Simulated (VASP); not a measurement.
# TaAgO3: the band gap up a ladder of functionals, part 4 of 5

Wanted: bands and gap of TaAgO3 from one functional after another. The start is a cell from a database of measured crystal structures.

VASP 6.6.1, plane waves and PAW; the level of theory is named at each step.

So far, least gap on mesh and path (eV): step 2 (bands, level LDA, k 3×3×3) 1.90; step 4 (bands, level r2SCAN, k 3×3×3) 2.37; step 5 (bands, level TB-mBJ, k 3×3×3) 2.57; step 6 (bands, level AM05, k 3×3×3) 1.96; step 7 (bands, level SCAN, k 3×3×3) 2.32.

### Step 8. Starting orbitals for the hybrid

This step: PBEsol; plane waves and PAW (Ta_pv, Ag, O) (VASP 6.6.1).

A hybrid converges badly from random orbitals, so a cheap semilocal run writes a WAVECAR on the same mesh first.

File INCAR:

```
SYSTEM = TaAgO3
PREC = Accurate
ENCUT = 520
EDIFF = 1E-05
NELM = 100
ISMEAR = 0
SIGMA = 0.02
LREAL = .FALSE.
ALGO = Normal
GGA = PS
NBANDS = 50
LASPH = .TRUE.
LORBIT = 11
LWAVE = .TRUE.
LCHARG = .FALSE.
KPAR = 2
NCORE = 4
```

File POSCAR:

```
TaAgO3
1.0
    2.7640500000      1.5958250116      4.5719666667
   -2.7640500000      1.5958250116      4.5719666667
    0.0000000000     -3.1916500231      4.5719666667
Ta Ag O
2 2 6
Direct
    0.0000000000      0.0000000000      0.0000000000
    0.5000000000      0.5000000000      0.5000000000
    0.2492000000      0.2492000000      0.2492000000
    0.7492000000      0.7492000000      0.7492000000
    0.8108000000      0.7009000000      0.2413000000
    0.2413000000      0.8108000000      0.7009000000
    0.7009000000      0.2413000000      0.8108000000
    0.7413000000      0.2009000000      0.3108000000
    0.2009000000      0.3108000000      0.7413000000
    0.3108000000      0.7413000000      0.2009000000
```

File KPOINTS:

```
Automatic mesh
0
Gamma
3 3 3
0 0 0
```

The projector-augmented-wave data sets are Ta_pv, Ag and O (PBE family, release 64).

Run with:

```bash
$ mpirun -np 8 vasp_std
```

What it wrote:

```text
[... set-up lines as in an earlier step ...]
 entering main loop
       N       E                     dE             d eps       ncg     rms          rms(c)
DAV:   1     0.727154198507E+03    0.72715E+03   -0.43645E+04   600   0.163E+03
DAV:   2    -0.370224971973E+02   -0.76418E+03   -0.72142E+03   654   0.442E+02
DAV:   3    -0.967971717717E+02   -0.59775E+02   -0.58993E+02   700   0.124E+02
DAV:   4    -0.978241085084E+02   -0.10269E+01   -0.10241E+01   688   0.173E+01
DAV:   5    -0.978393206727E+02   -0.15212E-01   -0.15202E-01   686   0.196E+00    0.490E+01
DAV:   6    -0.833138089641E+02    0.14526E+02   -0.70012E+01   760   0.463E+01    0.198E+01
DAV:   7    -0.830355817396E+02    0.27823E+00   -0.47317E+00   680   0.126E+01    0.130E+01
DAV:   8    -0.829177762750E+02    0.11781E+00   -0.10998E+00   628   0.618E+00    0.279E+00
DAV:   9    -0.828738399608E+02    0.43936E-01   -0.13025E-01   674   0.236E+00    0.558E-01
DAV:  10    -0.828713568758E+02    0.24831E-02   -0.25732E-02   654   0.882E-01    0.190E-01
DAV:  11    -0.828713197240E+02    0.37152E-04   -0.16690E-03   680   0.274E-01    0.749E-02
DAV:  12    -0.828712783754E+02    0.41349E-04   -0.93112E-05   636   0.528E-02    0.645E-02
DAV:  13    -0.828712388202E+02    0.39555E-04   -0.26122E-04   672   0.821E-02    0.938E-03
DAV:  14    -0.828712377810E+02    0.10392E-05   -0.11985E-05   354   0.186E-02
   1 F= -.82871238E+02 E0= -.82871238E+02  d E =-.314433E-16
 writing wavefunctions
```

The job ended after 8 s (8 MPI ranks of Intel Xeon 6975P-C (Granite Rapids), shared host; peak memory 1.3 GiB).

From OUTCAR (step 8):

```text
   k-points           NKPTS =      6   k-points in BZ     NKDIM =      6   number of bands    NBANDS=     50

   NELECT =      80.0000    total number of electrons

 E-fermi :   3.9032

 k-point     1 :       0.0000    0.0000    0.0000
  band No.  band energies     occupation
    ...
     36       3.0900      2.00000
     37       3.0900      2.00000
     38       3.3118      2.00000
     39       3.6951      2.00000
     40       3.6951      2.00000
     41       5.9060      0.00000
     42       6.0143      0.00000
     43       6.0143      0.00000
     44       6.0848      0.00000
     45       7.9603      0.00000
    ...

  Total        0.3682474      0.3682474      0.9876531      0.0000000      0.0000000      0.0000000
  in kB        4.8760125      4.8760125     13.0776449      0.0000000      0.0000000      0.0000000
  external PRESSURE =       7.6098900 kB  Pullay stress =       0.0000000 kB

 POSITION                                       TOTAL-FORCE (eV/Angst)
 -----------------------------------------------------------------------------------
      0.00000      0.00000      0.00000         0.000000      0.000000      0.352200
      0.00000      0.00000      6.85795         0.000000      0.000000      0.352200
      0.00000      0.00000      3.41800         0.000000     -0.000000     -0.020566
      0.00000      0.00000     10.27595         0.000000     -0.000000     -0.020566
      0.30377      1.64226      8.01466         0.212643     -0.748570     -0.110545
     -1.57413     -0.55806      8.01466         0.541959      0.558439     -0.110545
      1.27036     -1.08420      8.01466        -0.754602      0.190130     -0.110545
      1.49369      0.51162      5.72867         0.754602      0.190130     -0.110545
     -0.30377     -1.54939      5.72867        -0.212643     -0.748570     -0.110545
     -1.18992      1.03777      5.72867        -0.541959      0.558439     -0.110545
 -----------------------------------------------------------------------------------
    total drift:                               -0.000000      0.000000     -0.001509

  FREE ENERGIE OF THE ION-ELECTRON SYSTEM (eV)
  ---------------------------------------------------
  free  energy   TOTEN  =       -82.8712377810 eV

  energy  without entropy=      -82.8712377810  energy(sigma->0) =      -82.87123778

[... 8 parts as in an earlier step ...]

[... 8 further parts left out ...]
```

The gap is read on the k-mesh alone, so it is an upper bound where the band edges lie off the mesh.

A gap read on the k-mesh alone can miss the band edges.

Numbers from this step:

```
SCF cycles                     : 14
bands                          : 50
free energy (TOTEN)            : -82.8712 eV
Fermi energy                   : 3.903 eV
pressure                       : 0.7610 GPa
valence top at k               : 0.3333, 0, 0
conduction bottom at k         : 0.3333, 0.3333, 0
least direct gap at k          : 0.3333, 0.3333, 0
gap on the k-mesh              : 2.072 eV
least direct gap on the k-mesh : 2.141 eV
```

Force by atom:

```csv
atom,x (eV/Å),y (eV/Å),z (eV/Å),size
Ta1,0.000,0.000,0.352,0.352
Ta2,0.000,0.000,0.352,0.352
Ag3,0.000,0.000,-0.021,0.021
Ag4,0.000,0.000,-0.021,0.021
O5,0.213,-0.749,-0.111,0.786
O6,0.542,0.558,-0.111,0.786
O7,-0.755,0.190,-0.111,0.786
O8,0.755,0.190,-0.111,0.786
O9,-0.213,-0.749,-0.111,0.786
O10,-0.542,0.558,-0.111,0.786
```

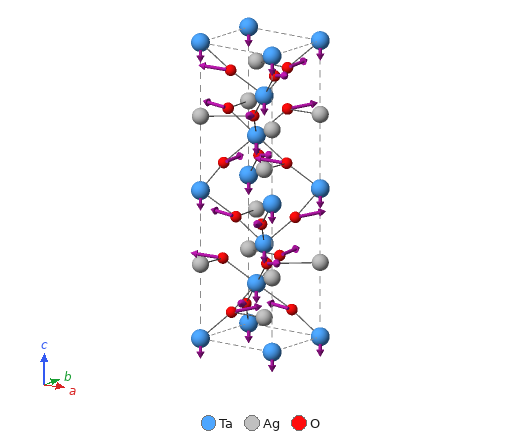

Force as arrows, the longest 0.786 eV/Å. Bonds to atoms that aren't drawn are left out. Some periodic images of atoms are drawn too.

### Step 9. Bands with HSE06, k 3×3×3

This step: HSE06; plane waves and PAW (Ta_pv, Ag, O) (VASP 6.6.1).

HSE06 mixes in a quarter of exact exchange at short range, at far higher cost; in semiconductors this cures much of the gap error, while metals seldom gain.

File INCAR:

```
SYSTEM = TaAgO3
PREC = Accurate
ENCUT = 520
EDIFF = 1E-06
NELM = 100
ISMEAR = 0
SIGMA = 0.02
LREAL = .FALSE.
ALGO = Normal
LHFCALC = .TRUE.
AEXX = 0.25
GGA = PE
HFSCREEN = 0.2
LASPH = .TRUE.
NBANDS = 50
PRECFOCK = Fast
LORBIT = 11
LWAVE = .FALSE.
LCHARG = .FALSE.
KPAR = 2
```

POSCAR is that of step 8.

KPOINTS is that of step 8.

File KPOINTS_OPT:

```
Line mode
6
Line-mode
Reciprocal
  0.00000000   0.00000000   0.00000000 GAMMA
  0.50000000   0.00000000   0.00000000 L

  0.50000000   0.00000000   0.00000000 L
  0.50000000   0.24788857  -0.24788857 B1

  0.75211143   0.50000000   0.24788857 B
  0.50000000   0.50000000   0.50000000 Z

  0.50000000   0.50000000   0.50000000 Z
  0.00000000   0.00000000   0.00000000 GAMMA

  0.00000000   0.00000000   0.00000000 GAMMA
  0.37394429   0.00000000  -0.37394429 X

  0.62605571   0.37394429   0.00000000 Q
  0.50000000   0.50000000   0.00000000 F

  0.50000000   0.50000000   0.00000000 F
  0.62605571   0.62605571   0.24788857 P1

  0.62605571   0.62605571   0.24788857 P1
  0.50000000   0.50000000   0.50000000 Z

  0.50000000   0.00000000   0.00000000 L
  0.75211143   0.37394429   0.37394429 P
```

The WAVECAR or CHGCAR of an earlier step is read.

Run with:

```bash
$ mpirun -np 8 vasp_std
```

What it wrote:

```text
[banner, memory and clock lines left out]
running    8 mpi-ranks, on    1 nodes
[...]
|                                                                             |
|           W    W    AA    RRRRR   N    N  II  N    N   GGGG   !!!           |
|           W    W   A  A   R    R  NN   N  II  NN   N  G    G  !!!           |
|           W    W  A    A  R    R  N N  N  II  N N  N  G       !!!           |
|           W WW W  AAAAAA  RRRRR   N  N N  II  N  N N  G  GGG   !            |
|           WW  WW  A    A  R   R   N   NN  II  N   NN  G    G                |
|           W    W  A    A  R    R  N    N  II  N    N   GGGG   !!!           |
|                                                                             |
|     For optimal performance we recommend to set                             |
|       NCORE = 2 up to number-of-cores-per-socket                            |
|     NCORE specifies how many cores store one orbital (NPAR=cpu/NCORE).      |
|     This setting can greatly improve the performance of VASP for DFT.       |
[...]
1 F= -.95873997E+02 E0= -.95873997E+02  d E =-.170470E-27
 Start KPOINTS_OPT (optional k-point list driver)
k-point batch [1-6\54]
       N       E                     dE             ncg
DAV:   1     0.192541685554E+04   -0.33770E+04      624
DAV:   2    -0.304239349981E+04   -0.49678E+04      676
DAV:   3    -0.350914957272E+04   -0.46676E+03      708
DAV:   4    -0.352756205308E+04   -0.18412E+02      720
DAV:   5    -0.352786232321E+04   -0.30027E+00      720
DAV:   6    -0.352787048057E+04   -0.81574E-02      712
DAV:   7    -0.352787076087E+04   -0.28030E-03      688
DAV:   8    -0.352787077336E+04   -0.12483E-04      640
DAV:   9    -0.352787077400E+04   -0.64147E-06      460
[...]
k-point batch [49-54\54]
       N       E                     dE             ncg
DAV:   1     0.195800240519E+04   -0.98884E+04      624
DAV:   2    -0.305710804871E+04   -0.50151E+04      688
DAV:   3    -0.352416290367E+04   -0.46705E+03      708
DAV:   4    -0.354143267672E+04   -0.17270E+02      720
DAV:   5    -0.354175684287E+04   -0.32417E+00      716
DAV:   6    -0.354176545849E+04   -0.86156E-02      696
DAV:   7    -0.354176573774E+04   -0.27925E-03      684
DAV:   8    -0.354176574973E+04   -0.11984E-04      652
DAV:   9    -0.354176575029E+04   -0.56612E-06      456
```

It took 40 min on 8 MPI ranks; peak memory 2.9 GiB; 4.8 h of CPU time.

From OUTCAR (step 9):

```text
 POSITION                                       TOTAL-FORCE (eV/Angst)
 -----------------------------------------------------------------------------------
      0.00000      0.00000      0.00000        -0.000000      0.000000      0.154727
      0.00000      0.00000      6.85795        -0.000000      0.000000      0.154727
      0.00000      0.00000      3.41800        -0.000000      0.000000      0.000687
      0.00000      0.00000     10.27595        -0.000000      0.000000      0.000687
      0.30377      1.64226      8.01466         0.026455     -0.750841     -0.051805
     -1.57413     -0.55806      8.01466         0.637020      0.398331     -0.051805
      1.27036     -1.08420      8.01466        -0.663474      0.352510     -0.051805
      1.49369      0.51162      5.72867         0.663474      0.352510     -0.051805
     -0.30377     -1.54939      5.72867        -0.026455     -0.750841     -0.051805
     -1.18992      1.03777      5.72867        -0.637020      0.398331     -0.051805
 -----------------------------------------------------------------------------------
    total drift:                               -0.000003      0.000001     -0.001304

  FREE ENERGIE OF THE ION-ELECTRON SYSTEM (eV)
  ---------------------------------------------------
  free  energy   TOTEN  =       -95.8739970247 eV

  energy  without entropy=      -95.8739970247  energy(sigma->0) =      -95.87399702

[... 1 part as in an earlier step ...]

[... 2 further parts left out ...]
[key lines of the parts left out:]
E-fermi :   2.9089
```

The k-mesh is coarse for exact exchange; levels may shift by about 0.1 eV on a finer one.

Electronic bands along the path, in eV, zero at the valence-band top; v1 is the highest filled band, c1 the lowest empty one:

```csv
point,v4,v3,v2,v1,c1,c2,c3,c4
Γ,-0.80,-0.48,-0.12,-0.12,3.59,3.63,3.63,4.05
L,-0.27,-0.27,-0.07,-0.07,5.21,5.21,5.75,5.75
B1,-0.43,-0.43,-0.21,-0.21,4.84,4.84,6.03,6.03
jump to B,-0.43,-0.43,-0.21,-0.21,4.84,4.84,6.03,6.03
Z,-0.25,-0.25,-0.25,-0.25,5.15,5.15,5.94,5.94
Γ,-0.80,-0.48,-0.12,-0.12,3.59,3.63,3.63,4.05
X,-0.57,-0.29,-0.20,-0.12,4.23,5.58,5.75,6.02
jump to Q,-0.57,-0.29,-0.20,-0.12,4.23,5.58,5.75,6.02
F,-0.25,-0.15,-0.13,-0.10,3.46,5.66,5.94,6.16
P1,-0.55,-0.27,-0.24,-0.10,4.23,5.61,5.77,6.22
Z,-0.25,-0.25,-0.25,-0.25,5.15,5.15,5.94,5.94
jump to L,-0.27,-0.27,-0.07,-0.07,5.21,5.21,5.75,5.75
P,-0.55,-0.27,-0.24,-0.10,4.23,5.61,5.77,6.22
```

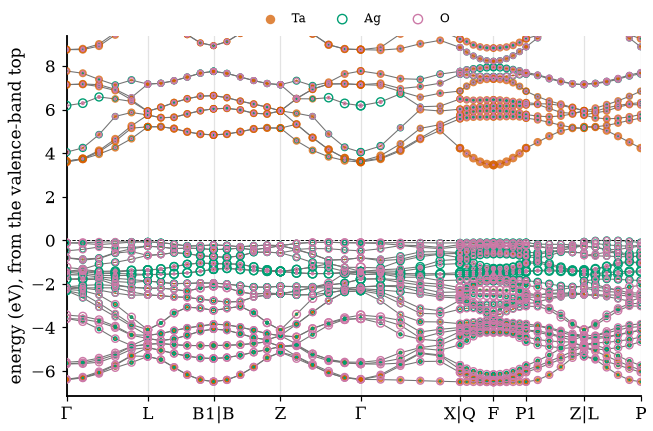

Electronic bands along the path; dots are coloured as in the legend, and their area grows with the weight.

The gap is 3.46 eV, indirect. Against LDA that is +1.56 eV; this run took 58 times the core time, on fewer points of the path.

### Step 10. Bands with PBEsol + SOC

This step: PBEsol, spin-orbit coupling; plane waves and PAW (Ta_pv, Ag, O) (VASP 6.6.1).

Spin-orbit coupling needs spinors and the noncollinear program, where each band holds one electron.

File INCAR:

```
SYSTEM = TaAgO3
PREC = Accurate
ENCUT = 520
EDIFF = 1E-06
NELM = 100
ISMEAR = 0
SIGMA = 0.02
LREAL = .FALSE.
ALGO = Normal
GGA = PS
LNONCOLLINEAR = .TRUE.
MAGMOM = 0 0 0 0 0 0 0 0 0 0 0 0 0 0 0 0 0 0 0 0 0 0 0 0 0 0 0 0 0 0
NBANDS = 100
GGA_COMPAT = .FALSE.
LASPH = .TRUE.
LSORBIT = .TRUE.
LMAXMIX = 4
LORBIT = 11
LWAVE = .FALSE.
LCHARG = .FALSE.
KPAR = 8
```

POSCAR is that of step 9.

File KPOINTS:

```
Automatic mesh
0
Gamma
4 4 4
0 0 0
```

KPOINTS_OPT, as its differences from that of step 9:

```diff
@@ -1,3 +1,3 @@
 Line mode
-6
+12
 Line-mode
```

Run with:

```bash
$ mpirun -np 8 vasp_ncl
```

What it wrote:

```text
[banner, memory and clock lines left out]
running    8 mpi-ranks, on    1 nodes
[...]
[... a notice as in an earlier step ...]

 [... a notice as in an earlier step ...]

 LDA part: xc-table for (Slater+PW92), standard interpolation
 POSCAR, INCAR and KPOINTS ok, starting setup
[...]
entering main loop
       N       E                     dE             d eps       ncg     rms          rms(c)
DAV:   1     0.749367186502E+03    0.74937E+03   -0.43231E+04  4000   0.163E+03
DAV:   2    -0.275674774487E+02   -0.77693E+03   -0.73416E+03  4392   0.449E+02
DAV:   3    -0.976460286738E+02   -0.70079E+02   -0.69053E+02  4612   0.136E+02
DAV:   4    -0.991088231941E+02   -0.14628E+01   -0.14555E+01  4512   0.205E+01
[...]
DAV:  13    -0.841436698787E+02    0.22676E-04   -0.92805E-05  4436   0.454E-02    0.249E-02
DAV:  14    -0.841436723921E+02   -0.25134E-05   -0.13934E-05  4212   0.202E-02    0.624E-03
DAV:  15    -0.841436717402E+02    0.65192E-06   -0.81486E-07  2772   0.660E-03
   1 F= -.84143672E+02 E0= -.84143672E+02  d E =-.441272E-18  mag=     0.0000     0.0000    -0.0000
 Start KPOINTS_OPT (optional k-point list driver)
k-point batch [1-20\108]
       N       E                     dE             ncg
DAV:   1     0.701350162993E+04   -0.15213E+05     4000
DAV:   2    -0.790076782350E+04   -0.14914E+05     4400
DAV:   3    -0.912928575881E+04   -0.12285E+04     4644
DAV:   4    -0.915813075096E+04   -0.28845E+02     4376
[...]
DAV:   8    -0.915875590094E+04   -0.29425E-04     3972
DAV:   9    -0.915875590257E+04   -0.16296E-05     3012
DAV:  10    -0.915875590268E+04   -0.11297E-06     2468
[...]
k-point batch [101-108\108]
       N       E                     dE             ncg
DAV:   1     0.231191594067E+05   -0.12352E+05     1600
DAV:   2     0.171252547272E+05   -0.59939E+04     1744
DAV:   3     0.166253866630E+05   -0.49987E+03     1844
DAV:   4     0.166121799130E+05   -0.13207E+02     1816
DAV:   5     0.166118677729E+05   -0.31214E+00     1912
DAV:   6     0.166118590935E+05   -0.86794E-02     1856
DAV:   7     0.166118587302E+05   -0.36330E-03     1928
DAV:   8     0.166118587180E+05   -0.12195E-04     1672
DAV:   9     0.166118587174E+05   -0.63575E-06     1288
```

Elapsed: 6.6 min, on 8 MPI ranks; peak memory 7.5 GiB.

From OUTCAR (step 10):

```text
  Total        0.5142052      0.5142052      1.1156267     -0.0000000      0.0000000      0.0000000
  in kB        6.8086586      6.8086586     14.7721600     -0.0000000      0.0000000      0.0000000
  external PRESSURE =       9.4631591 kB  Pullay stress =       0.0000000 kB

 POSITION                                       TOTAL-FORCE (eV/Angst)
 -----------------------------------------------------------------------------------
      0.00000      0.00000      0.00000        -0.000000      0.000000      0.359543
      0.00000      0.00000      6.85795        -0.000000      0.000000      0.359543
      0.00000      0.00000      3.41800        -0.000000     -0.000000     -0.019197
      0.00000      0.00000     10.27595        -0.000000     -0.000000     -0.019197
      0.30377      1.64226      8.01466         0.215809     -0.747587     -0.113449
     -1.57413     -0.55806      8.01466         0.539525      0.560690     -0.113449
      1.27036     -1.08420      8.01466        -0.755334      0.186897     -0.113449
      1.49369      0.51162      5.72867         0.755334      0.186897     -0.113449
     -0.30377     -1.54939      5.72867        -0.215809     -0.747587     -0.113449
     -1.18992      1.03777      5.72867        -0.539525      0.560690     -0.113449
 -----------------------------------------------------------------------------------
    total drift:                                0.000000      0.000000     -0.001604

  FREE ENERGIE OF THE ION-ELECTRON SYSTEM (eV)
  ---------------------------------------------------
  free  energy   TOTEN  =       -84.1436717402 eV

  energy  without entropy=      -84.1436717402  energy(sigma->0) =      -84.14367174

 magnetization (x)
# of ion       s       p       d       tot
------------------------------------------
    1        0.000  -0.000   0.000  -0.000
    2        0.000  -0.000   0.000   0.000
    3        0.000   0.000   0.000   0.000
    4       -0.000   0.000   0.000   0.000
    5       -0.000  -0.000   0.000  -0.000
    6        0.000   0.000   0.000   0.000
    7        0.000   0.000   0.000   0.000
    8        0.000   0.000   0.000   0.000
    9       -0.000  -0.000   0.000  -0.000
   10        0.000   0.000   0.000   0.000
--------------------------------------------------
tot          0.000  -0.000   0.000  -0.000

 magnetization (y)
# of ion       s       p       d       tot
------------------------------------------
    1        0.000   0.000   0.000   0.000
    2       -0.000  -0.000  -0.000  -0.000
    3        0.000   0.000  -0.000   0.000
    4       -0.000  -0.000   0.000  -0.000
    5       -0.000  -0.000   0.000  -0.000
    6       -0.000  -0.000   0.000  -0.000
    7        0.000   0.000   0.000   0.000
    8       -0.000  -0.000   0.000  -0.000
    9        0.000   0.000   0.000   0.000
   10        0.000   0.000   0.000   0.000
--------------------------------------------------
tot          0.000  -0.000   0.000  -0.000

 magnetization (z)
# of ion       s       p       d       tot
------------------------------------------
    1        0.000   0.000   0.000   0.000
    2       -0.000  -0.000  -0.000  -0.000
    3        0.000   0.000  -0.000   0.000
    4       -0.000  -0.000   0.000  -0.000
    5        0.000   0.000   0.000   0.000
    6        0.000   0.000   0.000   0.000
    7        0.000   0.000   0.000   0.000
    8       -0.000  -0.000   0.000  -0.000
    9       -0.000  -0.000   0.000  -0.000
   10       -0.000  -0.000   0.000  -0.000
--------------------------------------------------
tot          0.000  -0.000  -0.000  -0.000

[... 1 part as in an earlier step ...]

[... 2 further parts left out ...]
[key lines of the parts left out:]
E-fermi :   4.0034
```

The electronic bands at the labelled points (eV, zero at the valence-band top; v1 is the highest filled band, c1 the lowest empty one):

```csv
point,v4,v3,v2,v1,c1,c2,c3,c4
Γ,-0.25,-0.25,-0.16,-0.16,1.90,1.90,1.96,1.96
L,-0.07,-0.07,-0.07,-0.07,3.37,3.37,3.41,3.41
B1,-0.22,-0.22,-0.16,-0.16,3.15,3.15,3.24,3.24
jump to B,-0.22,-0.22,-0.16,-0.16,3.15,3.15,3.24,3.24
Z,-0.22,-0.22,-0.22,-0.22,3.34,3.34,3.34,3.34
Γ,-0.25,-0.25,-0.16,-0.16,1.90,1.90,1.96,1.96
X,-0.23,-0.21,-0.10,-0.05,2.61,2.62,3.81,3.82
jump to Q,-0.23,-0.21,-0.10,-0.05,2.61,2.62,3.81,3.82
F,-0.18,-0.18,-0.02,-0.02,1.88,1.88,3.91,3.91
P1,-0.23,-0.22,-0.07,-0.07,2.62,2.62,3.84,3.85
Z,-0.22,-0.22,-0.22,-0.22,3.34,3.34,3.34,3.34
jump to L,-0.07,-0.07,-0.07,-0.07,3.37,3.37,3.41,3.41
P,-0.23,-0.22,-0.07,-0.07,2.62,2.62,3.84,3.85
```

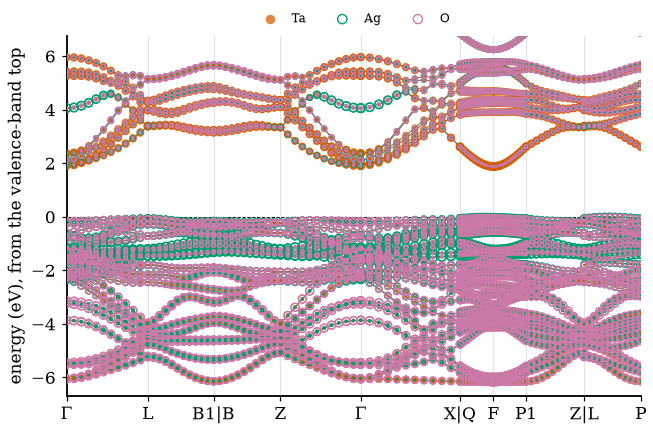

Electronic bands along the path; dots are coloured as in the legend, and their area grows with the weight.

The gap is 1.88 eV, indirect. The direct gap lies only 0.019 eV higher. Against PBEsol that is -0.07 eV, on another mesh; this run took 10 times the core time.

(Continued in part 5 of 5.)

[Lines on the potential files, build, host, timing and source positions are cut from VASP's logs without a mark.]

[Logs are printed without paths, hosts, clocks, repeated set-up lines and the standing remarks that a program may print on its own settings, such as how far it seeks lower states.]

[Hosts, paths, dates, database ids (printed as entryN), source tags and the programs' standing remarks are cut or masked in the printed files.]

[A measured line is paired with the nearest computed mode of its activity, which favours agreement.]

[In band tables of VASP the shares of atoms and orbitals are scaled to a sum of 1 inside the atoms' spheres.]
